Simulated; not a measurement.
Single-point calculation, with input and output: K3CrF6 (charge −1)

System: K3CrF6 (Fm-3m, 10 atoms in the cell, total charge −1).
Method: DFT PBEsol, scalar-relativistic, plane waves, PAW, spin-polarised.

The structure derives from a Materials Project entry. Figures and captions count atoms from 1; the log counts them from 0 in places.

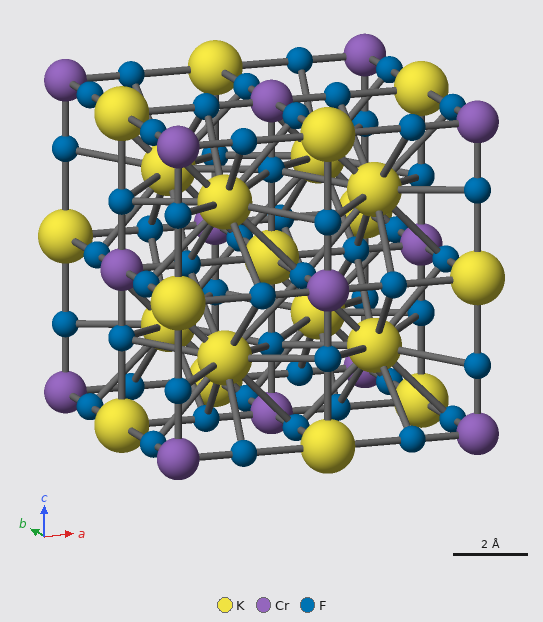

*The input geometry (ball-and-stick view of the cell 4 times as large as that of the calculation, set on its symmetry axes, seen slightly off an axis). An atom can appear more than once, as a periodic image.*

Input file
```yaml
crystal:
  lattice:
    - [0.0, 4.3564347567, 4.3564347567]
    - [4.3564347567, 0.0, 4.3564347567]
    - [4.3564347567, 4.3564347567, 0.0]
  atoms:
    - { symbol: K, position: [0.25, 0.25, 0.25] }
    - { symbol: K, position: [0.75, 0.75, 0.75] }
    - { symbol: K, position: [0.5, 0.5, 0.5] }
    - { symbol: Cr, position: [0.0, 0.0, 0.0], spin: 2.34 }
    - { symbol: F, position: [0.78110542, 0.21889458, 0.21889458], spin: 0.02 }
    - { symbol: F, position: [0.21889458, 0.78110542, 0.78110542], spin: 0.02 }
    - { symbol: F, position: [0.21889458, 0.78110542, 0.21889458], spin: 0.02 }
    - { symbol: F, position: [0.78110542, 0.21889458, 0.78110542], spin: 0.02 }
    - { symbol: F, position: [0.21889458, 0.21889458, 0.78110542], spin: 0.02 }
    - { symbol: F, position: [0.78110542, 0.78110542, 0.21889458], spin: 0.02 }
magnetization:
  spin_polarized: true
total_charge: -1.0
basis:
  ecutwfc: 420
  fft_grid_basis: typed
kpoints:
  mp_grid: { grid: [6, 6, 6] }
hamiltonian:
  xc: pbesol
  pseudopotentials: { kind: paw }
scf:
  occupations: { method: gaussian, width: 0.05 }
output:
  forces: true
  stress: true
  eigenvalues: true
  bader: true
  write_density: true
  volumetric_format: npy
  populations: true
```

Machine: 2 threads of Arm Neoverse N1, 98 GiB of memory available, shared host.

Run as:
```bash
dft run input.yaml --threads 2 --pin off --max-ram 4096MiB --backend cpu --events-out ev --progress --plain --runs-dir out
```

The program's output
```
Engine: dft, aarch64-unknown-linux-gnu
Pseudopotentials: kind: paw
Pseudopotential: K, paw, valence charge 9, recommended cutoff 420 eV (normal), K.paw
Pseudopotential: Cr, paw, valence charge 14, recommended cutoff 420 eV (normal), Cr.paw
Pseudopotential: F, paw, valence charge 7, recommended cutoff 420 eV (normal), F.paw
Functional definition: PBEsol
  exchange = pbesol_x
  correlation = pbesol_c
Crystal: 10 atoms, lattice volume = 165.357 Å³
Basis set: ecut = 420 eV, 3215 PW (Γ), exchange–correlation on 90×90×90 points (8 copies of the dense FFT grid, shifted against one another)
Bands: 54, of which v1, the nominal top of the filled ones, is band 42 counted from 1 (41 counted from 0)
Symmetry: 48 space group operations
Space group: Fm-3m (ITA 225), of the structure as read, at distance tolerance 5.5e-5 Å
Magnetic group: BNS 225.116 (UNI 1618), of the structure as read, at distance tolerance 5.5e-5 Å
k-points: 16 of 216
Non-local potential: K, projectors of the file, l = 0: 3, l = 1: 2, l = 2: 2
Non-local potential: Cr, projectors of the file, l = 0: 3, l = 1: 2, l = 2: 3, l = 3: 1
Non-local potential: F, projectors of the file, l = 0: 2, l = 1: 2, l = 2: 1
PAW form: soft (Blöchl's): semilocal exchange-correlation on the pseudo side does not see the compensation charge
PAW frozen core: K, regenerated for the run's functional, and the local potential with it (the file was generated under x = pbe(κ = 0.804, μ = 0.2195149727645171), c = pbe(β = 0.06672455060314922))
PAW frozen core: Cr, regenerated for the run's functional, and the local potential with it (the file was generated under x = pbe(κ = 0.804, μ = 0.2195149727645171), c = pbe(β = 0.06672455060314922))
PAW frozen core: F, regenerated for the run's functional, and the local potential with it (the file was generated under x = pbe(κ = 0.804, μ = 0.2195149727645171), c = pbe(β = 0.06672455060314922))
PAW one-centre angular grid: K, 110 points (default); XC on 64 Gauss nodes
PAW one-centre angular grid: Cr, 590 points (default); XC on 64 Gauss nodes
PAW one-centre angular grid: F, 110 points (default); XC on 64 Gauss nodes
Initial density: superposition of atomic densities (chi_scale 0.1, normalization cell, long waves kept (reshape's long-wave potential 0.03 eV rms))
Starting moments: Σ|m| = 2.46 μB on 7 of 10 sites
Initial wavefunctions: pseudopotential atomic-orbital guess
Functional: x = pbesol(κ = 0.804, μ = 0.12345679012345678), c = pbesol(β = 0.046)
SCF iter   1: F=—  HF=-12719.503873 eV  |F-HF|=—  |Δ(HF+E_count)|=         —  Δρ=1.05e-1 (↑1.05e-1 ↓9.66e-2)  dr2=5.37e1  dr2_m=1.25e0  M=3.294 μB ∫|m|=3.388 μB  β_m=0.30  ethr=3.10e-3  ⟨swp⟩=10.3  Hψ=8203  notcnv=0
Mixer restart at iter 1: flushing history
preconditioner: auto → Kerker (q_TF=auto, 2.437 Å⁻¹)  [metal: Δε(μ)=0.018 eV  Ē_g=13.548 eV  σ=0.050 eV  W_gap=0.20  n_scr=50 (ndim 8)  ℏωp=24.2 eV  f_vac=0.006  D(μ)=4.78/eV (n_scr^D=26)]
spin=Collinear: Kerker preconditioning applied to the charge; magnetization (m = ρ↑ − ρ↓) channel mixes plain (no charge-response kernel on spin).
SCF iter   2: F=—  HF=-12704.130600 eV  |F-HF|=—  |Δ(HF+E_count)|=    1.54e1  Δρ=4.60e-2 (↑4.60e-2 ↓4.12e-2)  dr2=1.37e1  dr2_m=7.01e-1  M=3.385 μB ∫|m|=3.536 μB  β_m=0.41  ethr=3.10e-3  ⟨swp⟩=3.6  Hψ=3644  notcnv=0  defer=167
SCF iter   3: F=—  HF=-12701.127542 eV  |F-HF|=—  |Δ(HF+E_count)|=    3.00e0  Δρ=1.82e-2 (↑1.80e-2 ↓1.82e-2)  dr2=2.64e0  dr2_m=1.96e-1  M=3.442 μB ∫|m|=3.571 μB  β_m=0.71  ethr=3.10e-3  ⟨swp⟩=4.0  Hψ=3577  notcnv=0  defer=186
SCF iter   4: F=—  HF=-12702.860226 eV  |F-HF|=—  |Δ(HF+E_count)|=    1.73e0  Δρ=6.41e-3 (↑6.41e-3 ↓5.02e-3)  dr2=3.44e-1  dr2_m=2.83e-3  M=3.455 μB ∫|m|=3.528 μB  β_m=0.71  ethr=3.10e-3  ⟨swp⟩=3.2  Hψ=3450  notcnv=0  defer=186
SCF iter   5: F=—  HF=-12702.797596 eV  |F-HF|=—  |Δ(HF+E_count)|=   6.26e-2  Δρ=1.12e-2 (↑1.12e-2 ↓3.06e-3)  dr2=1.89e-1  dr2_m=5.15e-2  M=3.733 μB ∫|m|=3.774 μB  β_m=0.65  ethr=4.10e-4  ⟨swp⟩=3.8  Hψ=3442  notcnv=0  defer=187
SCF iter   6: F=—  HF=-12702.822275 eV  |F-HF|=—  |Δ(HF+E_count)|=   2.47e-2  Δρ=7.37e-3 (↑7.37e-3 ↓1.75e-3)  dr2=1.27e-1  dr2_m=1.55e-2  M=3.749 μB ∫|m|=3.789 μB  β_m=0.83  ethr=2.25e-4  ⟨swp⟩=3.3  Hψ=2203  notcnv=0  defer=180
SCF iter   7: F=—  HF=-12702.823746 eV  |F-HF|=—  |Δ(HF+E_count)|=   1.47e-3  Δρ=8.88e-4 (↑5.18e-4 ↓8.88e-4)  dr2=5.93e-3  dr2_m=1.72e-4  M=3.692 μB ∫|m|=3.740 μB  β_m=0.91  ethr=1.52e-4  ⟨swp⟩=3.0  Hψ=3391  notcnv=0  defer=179
SCF iter   8: F=—  HF=-12702.824084 eV  |F-HF|=—  |Δ(HF+E_count)|=   3.37e-4  Δρ=4.48e-4 (↑4.48e-4 ↓2.88e-4)  dr2=1.17e-3  dr2_m=1.25e-4  M=3.697 μB ∫|m|=3.746 μB  β_m=0.96  ethr=7.06e-6  ⟨swp⟩=2.4  Hψ=2854  notcnv=0  defer=179
SCF iter   9: F=—  HF=-12702.823987 eV  |F-HF|=—  |Δ(HF+E_count)|=   9.70e-5  Δρ=3.10e-4 (↑3.10e-4 ↓1.02e-4)  dr2=4.09e-4  dr2_m=2.70e-5  M=3.708 μB ∫|m|=3.756 μB  β_m=0.98  ethr=1.39e-6  ⟨swp⟩=2.0  Hψ=2440  notcnv=0  defer=183
SCF iter  10: F=—  HF=-12702.823935 eV  |F-HF|=—  |Δ(HF+E_count)|=   5.23e-5  Δρ=1.22e-4 (↑1.22e-4 ↓3.88e-5)  dr2=6.12e-5  dr2_m=5.29e-6  M=3.699 μB ∫|m|=3.748 μB  β_m=0.99  ethr=4.87e-7  ⟨swp⟩=2.1  Hψ=2274  notcnv=0  defer=183
SCF iter  11: F=—  HF=-12702.824052 eV  |F-HF|=—  |Δ(HF+E_count)|=   1.17e-4  Δρ=1.53e-4 (↑1.53e-4 ↓2.52e-5)  dr2=5.74e-5  dr2_m=8.30e-6  M=3.697 μB ∫|m|=3.745 μB  β_m=0.99  ethr=7.29e-8  ⟨swp⟩=2.6  Hψ=2618  notcnv=0  defer=182
SCF iter  12: F=—  HF=-12702.824049 eV  |F-HF|=—  |Δ(HF+E_count)|=   2.53e-6  Δρ=3.85e-5 (↑3.85e-5 ↓7.84e-6)  dr2=3.76e-6  dr2_m=4.60e-7  M=3.698 μB ∫|m|=3.747 μB  β_m=0.89  ethr=6.83e-8  ⟨swp⟩=1.5  Hψ=1789  notcnv=0  defer=183
SCF iter  13: F=—  HF=-12702.824049 eV  |F-HF|=—  |Δ(HF+E_count)|=   2.79e-7  Δρ=9.25e-6 (↑9.25e-6 ↓5.07e-6)  dr2=2.05e-7  dr2_m=4.05e-8  M=3.699 μB ∫|m|=3.747 μB  β_m=0.94  ethr=4.48e-9  ⟨swp⟩=2.1  Hψ=2337  notcnv=0  defer=183
SCF iter  14: F=—  HF=-12702.824049 eV  |F-HF|=—  |Δ(HF+E_count)|=   1.03e-7  Δρ=1.70e-6 (↑1.70e-6 ↓1.18e-6)  dr2=1.07e-8  dr2_m=1.39e-9  M=3.699 μB ∫|m|=3.747 μB  β_m=0.97  ethr=2.44e-10  ⟨swp⟩=2.3  Hψ=2647  notcnv=0  defer=183
SCF iter  15: F=-12702.824049 eV  HF=-12702.824049 eV  |F-HF|=9.90e-9  |Δ(HF+E_count)|=   2.12e-8  Δρ=2.36e-6 (↑2.36e-6 ↓3.67e-7)  dr2=1.51e-8  dr2_m=1.89e-9  M=3.699 μB ∫|m|=3.747 μB  ethr=1.27e-11  ⟨swp⟩=9.4  Hψ=7406  notcnv=0
SCF 1 converged in 15 iterations: F = -12702.824049 eV  dr2 = 1.51e-8
  greatest PAW one-centre occupation: 1.000 electrons in one spin orbital (limit 2), on the Cr atom at site 3 (counted from 0), in its partial waves of l = 0
```

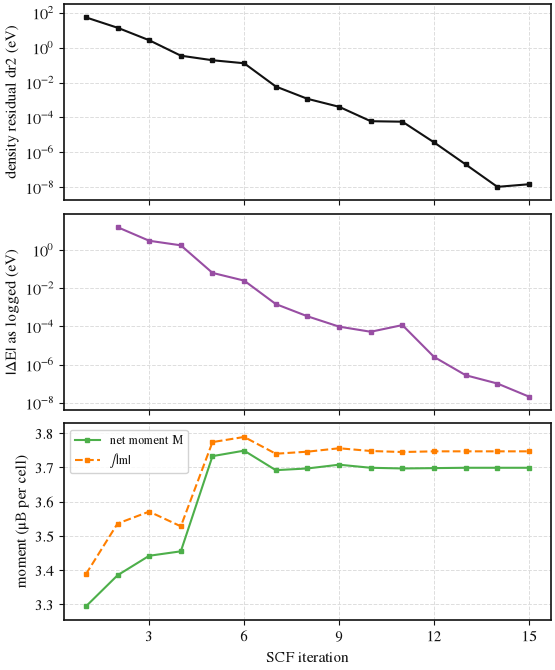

*Convergence of the self-consistent field: density residual dr2, size of the energy change and magnetic moment against the SCF iteration.*

The residual falls almost steadily, with no more than small rises. The net moment goes from 3.3 to 3.7 μB per cell.

```
SCF converged after 15 iterations
Magnetization: 3.6988 μB (43.8494 up, 40.1506 down)
Absolute magnetization: 3.7530 μB (∫|ρ↑−ρ↓|, with the PAW one-centre terms)
Spin contamination: 0.0182 ħ² per cell (⟨S²⟩ above its minimum at these occupations)
Per-site moments (μB) at R_I (Å): [(0.01205912455363146, 1.2755999667756832), (0.012059124553631539, 1.275599966775683), (0.006654164295750177, 1.01030937313742), (2.688281592936523, 0.7867199640013299), (0.02391754561064004, 0.7867199640013302), (0.023917545610640092, 0.7867199640013299), (0.023917545610640033, 0.7867199640013302), (0.02391754561064, 0.7867199640013299), (0.023917545610639915, 0.7867199640013302), (0.02391754561064002, 0.7867199640013299)]
Free energy (F): -12702.824049 eV
Harris-Foulkes:  -12702.824049 eV  (|F-HF|=9.90e-9)
Internal energy: -12702.817387 eV  (E = F + TS)
E sigma→0 (E₀):  -12702.820718 eV
Entropy (-TS):   -0.006663 eV (-0.666 meV/atom)
Fermi energy:    8.617496 eV
--- Per-component energies (eV) ---
  E_band       = -806.889864
  E_kinetic    = 2356.037424
  E_local      = -8105.591874  (includes V_loc(G=0)·N_el)
  E_nonlocal   = 573.154665
  E_hartree    = 3192.826928
  E_xc         = -1019.128580
  E_vxc        = -1287.920727  (∫ρ·V_xc dr)
  E_paw        = -4619.979334  (= ΣΔE_a)
  E_vpaw       = -728.246240  (= ΣTr[D̂ρ^β])
  E_aug_tail   = 0.013015  (compensation charges beyond the density's cutoff)
  E_ewald      = -5080.887942
  E_core_change = 0.738311  (= ΣΔE_core)
  E_smearing   = -0.006663  (= −TS)
  E_closure    = -0.000000  (closes the sum)
  E_deformation_potential = -12.490912  (in the stress; not in F)
  Σ components = -12702.824049   (vs F -12702.824049, Δ=0.00e0)
--- Forces (eV/Å), atoms counted from 1 ---
  atom   1  K     -0.00000000     0.00000000    -0.00000000
  atom   2  K     -0.00000000    -0.00000000    -0.00000000
  atom   3  K      0.00000000    -0.00000000     0.00000000
  atom   4  Cr     0.00000000    -0.00000000    -0.00000000
  atom   5  F      1.22085329     0.00000000    -0.00000000
  atom   6  F     -1.22085329    -0.00000000     0.00000000
  atom   7  F     -0.00000000     1.22085329     0.00000000
  atom   8  F      0.00000000    -1.22085329     0.00000000
  atom   9  F     -0.00000000    -0.00000000     1.22085329
  atom  10  F      0.00000000    -0.00000000    -1.22085329
  max |Σ_I F_I| component: 8.88e-16 eV/Å
--- Stress (GPa, compression-positive) ---
        2.082331       0.000000      -0.000000
       -0.000000       2.082331       0.000000
       -0.000000       0.000000       2.082331
  P = ⅓ Tr σ = 2.0823 GPa (20.823 kbar)
--- Band table (eV; the first three rows and the last of 32) ---
  k-point 0 ↑: bands = ["-65.7847", "-37.3556", "-37.3556", "-37.3556", "-25.1204", "-25.1047", "-23.6708", "-18.1001", "-17.7036", "-17.7036", "-17.6875", "-17.6875", "-17.6875", "-8.7142", "-8.7142", "-8.7142", "-8.6503", "-8.6503", "-8.6503", "-7.3255", "-7.3255", "-7.3255", "-1.0859", "-0.5460", "-0.5460", "-0.4684", "-0.4684", "-0.4684", "0.0640", "0.0640", "0.0640", "0.9990", "0.9990", "0.9990", "1.2479", "1.2479", "1.2479", "1.5557", "1.5557", "1.5557", "6.1576", "6.1576", "6.1576", "7.5437", "8.6196", "8.6196", "10.4911", "10.4911", "11.2418", "11.2418", "11.2418", "11.7195", "11.7195", "11.7195"]
  k-point 1 ↑: bands = ["-65.7847", "-37.3556", "-37.3556", "-37.3556", "-25.1191", "-25.1055", "-23.6708", "-18.1126", "-17.7171", "-17.7171", "-17.6776", "-17.6743", "-17.6743", "-8.7074", "-8.7074", "-8.7016", "-8.6516", "-8.6516", "-8.6416", "-7.3366", "-7.3273", "-7.3273", "-1.0012", "-0.4942", "-0.4942", "-0.4718", "-0.4394", "-0.4394", "-0.0037", "0.0473", "0.0473", "0.9455", "0.9455", "1.0189", "1.1164", "1.2010", "1.2010", "1.5199", "1.5199", "1.5336", "6.1726", "6.1796", "6.1796", "7.8338", "8.6561", "8.6561", "10.6158", "10.6158", "11.1568", "11.3658", "11.3658", "11.5143", "11.6972", "11.6972"]
  k-point 2 ↑: bands = ["-65.7847", "-37.3556", "-37.3556", "-37.3556", "-25.1156", "-25.1079", "-23.6708", "-18.1360", "-17.7314", "-17.7314", "-17.6609", "-17.6609", "-17.6592", "-8.6912", "-8.6912", "-8.6702", "-8.6569", "-8.6569", "-8.6307", "-7.3575", "-7.3309", "-7.3309", "-0.7946", "-0.4611", "-0.3823", "-0.3823", "-0.3528", "-0.3528", "-0.1684", "-0.0115", "-0.0115", "0.8198", "0.8198", "0.8403", "1.0642", "1.1209", "1.1209", "1.4455", "1.4455", "1.4834", "6.2002", "6.2221", "6.2221", "8.5902", "8.7278", "8.7278", "10.5421", "10.9509", "10.9509", "11.5258", "11.6032", "11.6032", "11.6424", "11.6424"]
  k-point 15 ↓: bands = ["-62.3740", "-34.0338", "-34.0338", "-34.0338", "-25.1037", "-25.1013", "-23.6608", "-18.0534", "-17.6617", "-17.6390", "-17.6191", "-17.6175", "-17.5889", "-8.6755", "-8.6657", "-8.6609", "-8.6320", "-8.6116", "-8.6041", "-7.3187", "-7.3130", "-7.3093", "-0.7081", "-0.3543", "-0.3219", "-0.1311", "-0.1008", "0.0467", "0.1057", "0.1771", "0.1840", "0.9200", "0.9469", "0.9736", "1.0809", "1.0928", "1.1809", "1.2966", "1.4077", "1.5562", "9.3295", "9.4295", "9.4847", "10.0427", "10.1337", "10.5539", "10.8513", "11.1556", "11.3471", "11.5760", "11.7350", "11.9643", "12.1982", "12.3020"]
--- Löwdin populations: 10 sites ---
  site symbol       q [e]    m [muB]
     0      K      8.2887     0.0470
     1      K      8.2887     0.0470
     2      K      8.2666     0.0486
     3     Cr     12.7751     3.2294
     4      F      7.6607     0.0382
     5      F      7.6607     0.0382
     6      F      7.6607     0.0382
     7      F      7.6607     0.0382
     8      F      7.6607     0.0382
     9      F      7.6607     0.0382
  spilling = 0.004961 (of n_electrons = 84.000000)
--- Bader charges: 10 sites ---
  site symbol  charge [e]  shift [e]    m [muB]
     0      K      0.8149     0.0000     0.0282
     1      K      0.8149     0.0000     0.0282
     2      K      0.7965     0.0002     0.0308
     3     Cr      1.6792     0.0025     3.1849
     4      F     -0.8509     0.0004     0.0711
     5      F     -0.8509     0.0004     0.0711
     6      F     -0.8509     0.0004     0.0711
     7      F     -0.8509     0.0004     0.0711
     8      F     -0.8509     0.0004     0.0711
     9      F     -0.8509     0.0004     0.0711
  estimated error of the sums over rays = 1.5e-4 e
```

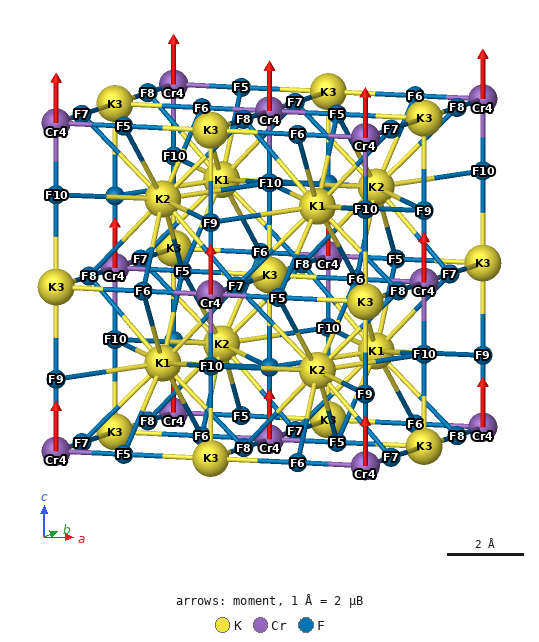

*Magnetic moments of the sites as red arrows (ball-and-stick view of the cell 4 times as large as that of the calculation, set on its symmetry axes, seen slightly off an axis; atoms are numbered from 1 in the order of the input); small moments hardly show. The run is collinear, so the axis drawn is arbitrary.*

Site moments: Cr4 (2.69 μB). They are counted near the atoms and needn't add up to the moment of the cell.

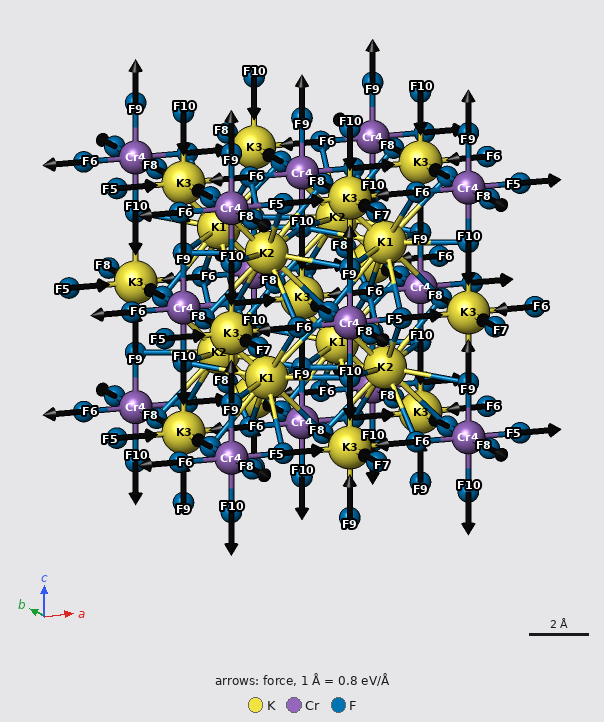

*Forces on the atoms as black arrows (ball-and-stick view of the cell 4 times as large as that of the calculation, set on its symmetry axes, seen at an oblique angle; bonded neighbours outside the cell are drawn too; atoms are numbered from 1 in the order of the input).*

The largest act on all 6 F atoms (1.22 eV/Å). The geometry is not a stationary point of this energy.

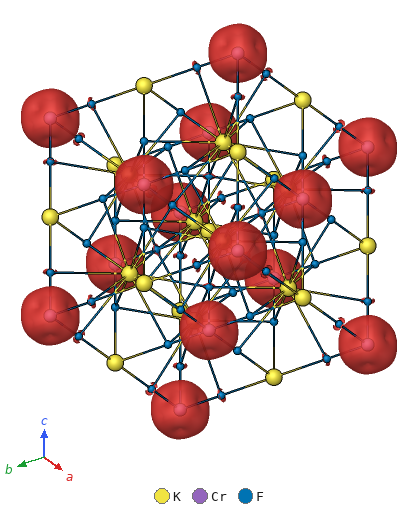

*Isosurfaces of the spin density (up minus down) at +0.08 (red) and −0.08 e/Å³ (blue), seen at an oblique angle. Sticks mark near contacts. The outline is the cell set on symmetry axes.*

The cell of the calculation (10 atoms) carries 3.7 μB net. Only one sign reaches the isovalue. In a PAW calculation such maps are meaningful between the atoms, not at the nuclei.

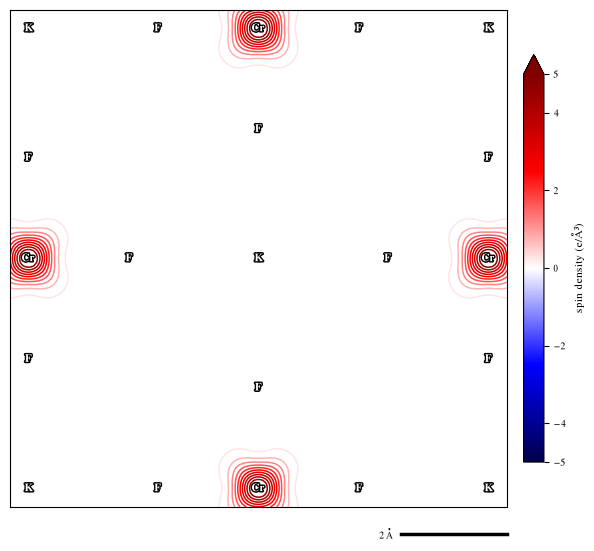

*Spin density (up minus down) on the (001) plane of the conventional cell.*

The section cuts through K, Cr and F sites. The cell of the calculation (10 atoms) carries 3.7 μB net.

Summary

- outcome: converged
- space group (tolerance 0.01 Å): Fm-3m (225)
- electrons treated: 84
- free energy: −12702.8240 eV
- Fermi energy: 8.617 eV
- gap on the k-point mesh: none (metallic)
- net moment of the cell: 3.70 μB
- integrated absolute moment: 3.75 μB
- pressure: 2.08 GPa
- largest force (length of the vector): 1.221 eV/Å
- wall time: 76 s (CPU time 2.5 min)
- peak memory: 0.6 GiB

The cell is charged and computed with a neutralising background, so its energy and pressure depend on the cell and aren't those of a real crystal.
